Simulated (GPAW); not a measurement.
**CsBa3: optical spectrum from first principles**

Aim: the dielectric function of CsBa3, and the optical constants that follow from it.

Method: DFT, RPBE, plane-wave PAW (GPAW data sets), scalar-relativistic, RPA, optical limit, in GPAW 26.7.0.

### 1. Starting point

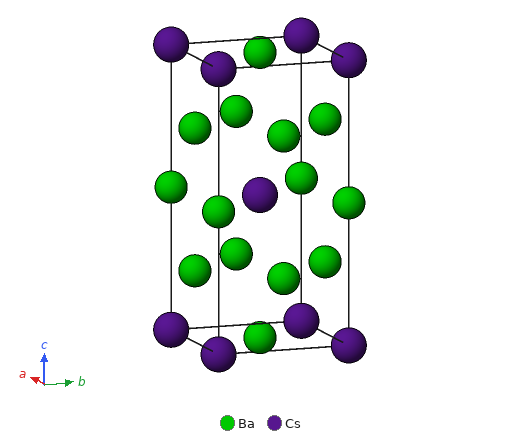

The starting structure, seen from a free direction (barium green, caesium purple). This picture shows the conventional cell, with its axes. Some periodic images of atoms are drawn too.

### 2. Ground state

First the ground state: is it a metal or has it a gap?

This step: DFT, RPBE, plane-wave PAW (GPAW data sets), scalar-relativistic, ground state (GPAW 26.7.0).

gs.py reads:

```python
from ase import Atoms
from ase.dft.bandgap import bandgap
from gpaw import GPAW, PW, FermiDirac

atoms = Atoms(['Ba', 'Ba', 'Ba', 'Cs'],
              cell=[[-3.24647100, 3.24647100, 6.80338300],
                    [3.24647100, -3.24647100, 6.80338300],
                    [3.24647100, 3.24647100, -6.80338300]],
              scaled_positions=[[0.50000000, 0.50000000, 0.00000000],
                                [0.25000000, 0.75000000, 0.50000000],
                                [0.75000000, 0.25000000, 0.50000000],
                                [0.00000000, 0.00000000, 0.00000000]],
              pbc=[True, True, True])
atoms.calc = GPAW(mode=PW(450), xc='RPBE', kpts={'size': (5, 5, 5), 'gamma': True},
                  occupations=FermiDirac(0.05), maxiter=150, txt='gs.txt')
print('energy (eV)', atoms.get_potential_energy())
print('Fermi level (eV)', atoms.calc.get_fermi_level())
print('valence electrons', atoms.calc.get_number_of_electrons())
print('gap (eV)', bandgap(atoms.calc, output=None)[0])
print('direct gap (eV)', bandgap(atoms.calc, direct=True, output=None)[0])
atoms.calc.write('gs.gpw')
```

Started as:

```sh
OMP_NUM_THREADS=1 python gs.py
```

Numbers of over 12 decimals in the logs are rounded to 6 here.

The log of the run:

```text
__  _  _
 | _ |_)|_||  |
 |__||  | ||/\| - 26.7.0

Versions:
  Python: 3.12.14
  ASE:    3.29.0
  Numpy:  2.5.5
  Scipy:  1.18.1
  Libxc:  7.0.0

Input parameters:
  mode=PW(ecut=450.000000),
  kpts=MonkhorstPack(size=(5, 5, 5), gamma=True),
  maxiter=150,
  occupations=Occupations(name='fermi-dirac', width=0.05, fixmagmom=False),
  xc=XC(name='RPBE')

Diagonalizing LCAO Hamiltonian
Converting LCAO to pw mode

       Ba

         Ba
               Ba

       Cs

Atoms  # Å, Bohr magnetons
|   | symbol |         x |        y |        z |    initial magnetic moments |
| 0 |     Ba |  0.000000 | 0.000000 | 6.803383 | ( 0.0000,  0.0000,  0.0000) |
| 1 |     Ba |  3.246471 | 0.000000 | 3.401692 | ( 0.0000,  0.0000,  0.0000) |
| 2 |     Ba | -0.000000 | 3.246471 | 3.401692 | ( 0.0000,  0.0000,  0.0000) |
| 3 |     Cs |  0.000000 | 0.000000 | 0.000000 | ( 0.0000,  0.0000,  0.0000) |

Unit cell  # Å
| periodic |         x |         y |         z |  lengths |     angles |
|      yes | -3.246471 |  3.246471 |  6.803383 | 8.207629 | 133.400298 |
|      yes |  3.246471 | -3.246471 |  6.803383 | 8.207629 | 133.400298 |
|      yes |  3.246471 |  3.246471 | -6.803383 | 8.207629 |  68.026200 |

Number of symmetries: 16
Symmetry operations  # r_c * U_cc + t_c -> r_c
|    | kind |            matrix            |
|  0 |  σ   |  1, 1, 1,  0, 0,-1,  0,-1, 0 |
|  1 |  C4  |  1, 1, 1,  0, 0,-1, -1, 0, 0 |
|  2 |  E   |  1, 0, 0,  0, 1, 0,  0, 0, 1 |
|  3 |  σ   |  1, 0, 0,  0, 1, 0, -1,-1,-1 |
|  4 |  σ   |  0, 1, 0,  1, 0, 0,  0, 0, 1 |
|  5 |  C2  |  0, 1, 0,  1, 0, 0, -1,-1,-1 |
|  6 |  C2  |  0, 0, 1, -1,-1,-1,  1, 0, 0 |
|  7 |  S4  |  0, 0, 1, -1,-1,-1,  0, 1, 0 |
|  8 |  C4  |  0, 0,-1,  1, 1, 1,  0,-1, 0 |
|  9 |  σ   |  0, 0,-1,  1, 1, 1, -1, 0, 0 |
| 10 |  σ   |  0,-1, 0, -1, 0, 0,  1, 1, 1 |
| 11 |  C2  |  0,-1, 0, -1, 0, 0,  0, 0,-1 |
| 12 |  C2  | -1, 0, 0,  0,-1, 0,  1, 1, 1 |
| 13 |  i   | -1, 0, 0,  0,-1, 0,  0, 0,-1 |
| 14 |  S4  | -1,-1,-1,  0, 0, 1,  1, 0, 0 |
| 15 |  C2  | -1,-1,-1,  0, 0, 1,  0, 1, 0 |

BZ-sampling:
  Number of BZ points: 125
  Number of IBZ points: 18

  Monkhorst-Pack size: [5, 5, 5]
  Monkhorst-Pack shift: [0, 0, 0]

K-points  # in reciprocal-cell coordinates
|     |                                coordinates |     weight |
|   0 | (  0.00000000,   0.00000000,   0.00000000) | 0.00800000 |
|   1 | (  0.20000000,  -0.20000000,   0.00000000) | 0.03200000 |
|   2 | (  0.20000000,  -0.20000000,   0.20000000) | 0.03200000 |
|   3 | (  0.20000000,   0.00000000,   0.00000000) | 0.06400000 |
|   4 | (  0.20000000,   0.20000000,  -0.20000000) | 0.01600000 |
|   5 | (  0.40000000,  -0.40000000,   0.00000000) | 0.03200000 |
|   6 | (  0.40000000,  -0.40000000,   0.20000000) | 0.06400000 |
|   7 | (  0.40000000,  -0.40000000,   0.40000000) | 0.03200000 |
|   8 | (  0.40000000,  -0.20000000,   0.00000000) | 0.12800000 |
|   9 | (  0.40000000,  -0.20000000,   0.20000000) | 0.06400000 |
| ... |                                            |            |
|  17 | (  0.40000000,   0.40000000,   0.40000000) | 0.06400000 |

Plane wave coefficients: 6238
Cutoff: 450.000000 eV

Spin-components: 1 (collinear spins)
Bands:           20
Projectors:      23
Spin-degeneracy: 2
Datatype:        complex128

Parallelization:
  kpt:    1
  domain: 1
  band:   1

Density:
  Valence electrons: 39.0
  Components: 1
  Grid points: [42 42 42]
  Charge: 0.0  # |e|

Potential:
  Grid points: [42 42 42]

species:
  Ba:
    name:    Barium
    id:
    Z:       56.0
    valence: 10
    core:    46
    charge:  0.0  # [|e|]
    compensation charges:
      type: gauss
      rc: 0.37  # [Å]
      lmax: 2
    cutoffs:
      filter: 2.06  # [Å]
      core: 2.33  # [Å]
    projectors
    | kind |    occ | energy [eV] | rcut [Å] |
    |   5s |  2.000 |     -33.663 |    1.164 |
    |   6s |  2.000 |      -3.183 |    1.164 |
    |   5p |  6.000 |     -18.775 |    1.164 |
    |    p |        |       0.000 |    1.164 |
    |    d |        |       0.000 |    1.164 |
    |    d |        |      27.211 |    1.164 |

    Using partial waves for Ba as LCAO basis

  Cs:
    name:    Caesium
    id:
    Z:       55.0
    valence: 9
    core:    46
    charge:  0.0  # [|e|]
    compensation charges:
      type: gauss
      rc: 0.33  # [Å]
      lmax: 2
    cutoffs:
      filter: 2.06  # [Å]
      core: 2.51  # [Å]
    projectors
    | kind |    occ | energy [eV] | rcut [Å] |
    |   5s |  2.000 |     -26.702 |    1.164 |
    |   6s |  1.000 |      -2.025 |    1.164 |
    |   5p |  6.000 |     -13.538 |    1.058 |
    |    p |        |      13.673 |    1.058 |
    |    d |        |       0.000 |    1.058 |

    Using partial waves for Cs as LCAO basis

Reference energy: -875673.045045  # eV

eigensolver:
  PPCG
  Converge bands: occupied
  niter=2

density mixing:
  MSR1-Mixer
  Pratt-step length: 0.05
  Maximum mixing coefficient: 0.75
  Old densities: 10
  SVD Regularization: 0.005
  Good broyden scale: 1.0
  Trust region scale: 1.0
  Backstep threshold: 4.0
  History deletion threshold: 6.0
  Fourier metric: weight=20.0, sigma=0.015

occupation numbers:
  Fermi-Dirac:
    width: 0.0500  # eV

poisson solver:
  ecut: 3600.000000  # eV

xc functional:
  name: RPBE with 2 nearest neighbor stencil

convergence criteria:
- Maximum [total energy] change in last 3 cyles: 0.0005 eV / valence electron
- Maximum integral of absolute [dens]ity change: 0.0001 electrons / valence electron
- Maximum integral of absolute [eigenst]ate change: 4e-08 eV^2 / valence electron
maximum number of iterations: 150

SCF iterations
|iter     |      energy | eigst |  dens |
|iter:   1||   -5.609691 | -0.04 |       |
|iter:   2||   -5.857450 | -1.33 | -1.15 |
|iter:   3||   -5.216208 | -1.66 | -1.21 |
|iter:   4||   -5.048203 | -2.36 | -1.50 |
|iter:   5||   -4.980684 | -2.55 | -1.69 |
|iter:   6||   -4.981706 | -3.37 | -2.11 |
|iter:   7||   -4.982973c| -3.87 | -2.43 |
|iter:   8||   -4.983410c| -4.27 | -3.17 |
|iter:   9||   -4.983664c| -4.48 | -3.68 |
|iter:  10||   -4.983816c| -4.67 | -4.03c|
|iter:  11||   -4.983910c| -4.74 | -4.02c|
|iter:  12||   -4.983977c| -4.92 | -3.92 |
|iter:  13||   -4.984010c| -5.15 | -4.19c|
|iter:  14||   -4.984031c| -5.34 | -4.28c|
|iter:  15||   -4.984043c| -5.50 | -4.35c|
|iter:  16||   -4.984052c| -5.64 | -4.87c|
|iter:  17||   -4.984059c| -5.77 | -4.37c|
|iter:  18||   -4.984062c| -5.93 | -5.42c|
|iter:  19||   -4.984065c| -6.05 | -4.89c|
|iter:  20||   -4.984067c| -6.28 | -5.42c|
|iter:  21||   -4.984068c| -6.35 | -5.48c|
|iter:  22||   -4.984069c| -6.55 | -5.30c|
|iter:  23||   -4.984069c| -6.65 | -5.46c|
|iter:  24||   -4.984070c| -6.77 | -5.18c|
|iter:  25||   -4.984070c| -6.95 | -5.09c|
|iter:  26||   -4.984070c| -7.10 | -5.31c|
|iter:  27||   -4.984070c| -7.11 | -5.02c|
|iter:  28||   -4.984071c| -7.30 | -4.99c|
|iter:  29||   -4.984070c| -7.55c| -5.24c|

Converged in 29 steps
SCF loop duration: 151.168 s (5.213 s/step)
Energy contributions relative to reference atoms: (reference = -875673.045045)

Energy contributions:
  Kinetic:           4.622304
  Coulomb:           1.569437
  Zero:             -0.210281
  External:          0.000000
  Xc:              -10.943992
  Entropy:          -0.043076
  Spinorbit:         0.000000
  ----------------------------
  Free energy:      -5.005608
  Extrapolated:     -4.984070

dipole moment: (-37.985044, -37.985044, 2.932841)  # |e|*Ang

Fermi level: 4.359
Eigenvalues  # (at kpt = [0.000, 0.000, 0.000])
| band index |      eig [eV] | occ [0-2] |
|          0 |       -24.994 |     2.000 |
|        ... |               |           |
|         11 |       -10.081 |     2.000 |
|         12 |       -10.078 |     2.000 |
|         13 |        -5.508 |     2.000 |
|         14 |        -5.507 |     2.000 |
|         15 |        -5.507 |     2.000 |
|         16 |         1.801 |     2.000 |
|         17 |         3.734 |     2.000 |
|         18 |         4.223 |     1.876 |
|         19 |         5.070 |     0.000 |

No gap
No difference between direct/indirect transitions

--- standard output ---
energy (eV) -4.984070
Fermi level (eV) 4.359216
valence electrons 39.0
gap (eV) 0.0
direct gap (eV) 0.0
```

It took 2.6 min on 1 thread of Arm Neoverse V1, shared host; peak memory 0.29 GiB.

Numbers from this step:

| Item | Value |
| --- | --- |
| energy | -4.984 eV |
| Fermi energy | 4.359 eV |
| electrons | 39 |

There are states at the Fermi level within the smearing, so the occupations stay smeared and the carriers get a Drude term.

### 3. Bands for the response

At the fixed density, many empty bands are solved on the mesh of the response, since the spectrum sums over them.

This step: DFT, RPBE, plane-wave PAW (GPAW data sets), scalar-relativistic, bands at fixed density (GPAW 26.7.0).

nscf.py reads:

```python
from ase.dft.bandgap import bandgap
from gpaw import GPAW, FermiDirac

calc = GPAW('gs.gpw').fixed_density(kpts={'size': (8, 8, 8), 'gamma': True}, nbands=46, convergence={'bands': 40},
                                    occupations=FermiDirac(0.05), txt='nscf.txt')
print('gap (eV)', bandgap(calc, output=None)[0])
print('direct gap (eV)', bandgap(calc, direct=True, output=None)[0])
calc.write('full.gpw', mode='all')
```

Started as:

```sh
OMP_NUM_THREADS=1 python nscf.py
```

The log of the run:

```text
Diagonalizing LCAO Hamiltonian
Converting LCAO to pw mode
convergence criteria:
- Maximum integral of absolute [eigenst]ate change: 4e-08 eV^2 / valence electron
maximum number of iterations: 150

SCF iterations
|iter     |      energy | eigst |  dens |
|iter:   1||             | +2.95 |       |
|iter:   2||             | +1.55 |       |
|iter:   3||             | +0.68 |       |
|iter:   4||             | -0.17 |       |
|iter:   5||             | -0.99 |       |
|iter:   6||             | -1.79 |       |
|iter:   7||             | -2.60 |       |
|iter:   8||             | -3.33 |       |
|iter:   9||             | -4.10 |       |
|iter:  10||             | -4.80 |       |
|iter:  11||             | -5.54 |       |
|iter:  12||             | -6.21 |       |
|iter:  13||             | -6.89 |       |
|iter:  14||             | -7.28 |       |
|iter:  15||             | -7.84c|       |
SCF steps: 15
  __  _  _
 | _ |_)|_||  |
 |__||  | ||/\| - 26.7.0

Versions:
  Python: 3.12.14
  ASE:    3.29.0
  Numpy:  2.5.5
  Scipy:  1.18.1
  Libxc:  7.0.0

Input parameters:
  mode=PW(ecut=450.000000),
  convergence={'bands': 40},
  gpts=array([42, 42, 42]),
  kpts=MonkhorstPack(size=(8, 8, 8), gamma=True),
  maxiter=150,
  nbands=46,
  occupations=Occupations(name='fermi-dirac', width=0.05, fixmagmom=False),
  parallel={},
  xc=XC(name='RPBE')

--- standard output ---
gap (eV) 0.0
direct gap (eV) 0.0
```

It took 11 min on 1 thread; peak memory 0.6 GiB.

(Part 1 of 2 ends here.)

[Machine, clock and banner lines and Python warnings are left out of the logs.]

[Logs are printed without paths, hosts, clocks, repeated set-up lines and the standing remarks that a program may print on its own settings, such as how far it seeks lower states.]

[Hosts, paths, dates, database ids (printed as entryN), source tags and the programs' standing remarks are cut or masked in the printed files.]
